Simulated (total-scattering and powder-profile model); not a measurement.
# BaFe₄Sb₁₂: G(r) from the crystal structure

BaFe₄Sb₁₂ (space group Im3̄, No. 204), a = 9.247 Å (computed by DFT). G(r) = 4πr(ρ(r) − ρ₀) was simulated for X-rays from the atoms' positions and thermal motion, cut at Q = 27 Å⁻¹ as a measurement would be.

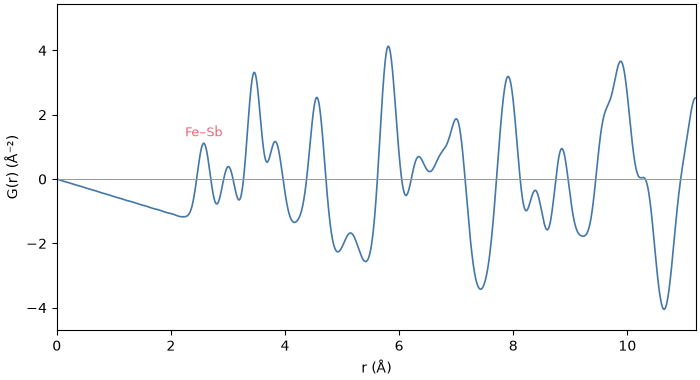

The first peak, at 2.58 Å, comes from Fe–Sb pairs: in the structure Fe has six Sb neighbours at 2.58 Å. Next come Sb–Sb pairs at 3.01 Å. With X-rays a pair counts by the product of its electrons: Ba–Ba weighs 4.6 times as much as Fe–Fe. Below the first distance there are no pairs, so G(r) falls along −4πρ₀r, here with ρ₀ = 0.043 atoms/Å³.

| pair | distance (Å) | neighbours per first atom |
| --- | --- | --- |
| Fe–Sb | 2.58 | 6 |
| Sb–Sb | 3.01 | 2 |
| Sb–Sb | 3.45 | 4 |
| Ba–Sb | 3.47 | 12 |
| Sb–Sb | 3.83 | 4 |
| Ba–Fe | 4.00 | 8 |
| Sb–Sb | 4.26 | 1 |
